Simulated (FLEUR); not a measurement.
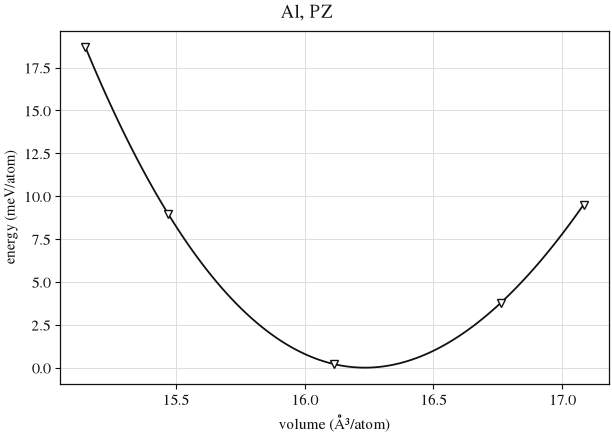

Method: all-electron LAPW DFT, collinear spins; energies at scaled volumes of the given cell, shape and fractions fixed, counted from the fit's minimum, third-order Birch-Murnaghan fit (FLEUR MaX-R8.1 (later development tree)). Level: PZ, collinear spin.

```
         setting                         value
          k mesh                      12×12×12
     occupations                      Gaussian
  smearing width                        0.2 eV
      potentials                  all electron
program settings  basis FLAPW, kmax 3.8 1/bohr
```

Cell as given: a = 2.756 Å, b = 2.756 Å, c = 2.756 Å, α = 109.47°, β = 109.47°, γ = 109.47°; 1 atom.

**Figure.** Energy against volume for Al, space group Im-3m (No. 229).

A third-order Birch–Murnaghan fit gives V0 = 16.23 Å³/atom, B0 = 74.3 GPa and B′ = 3.6. The energy is 18.72 meV/atom at volume 15.15 Å³/atom and 9.50 meV/atom at 17.08 Å³/atom; the lowest computed point is at volume 16.12 Å³/atom (0.20 meV/atom), and no other minimum shows.
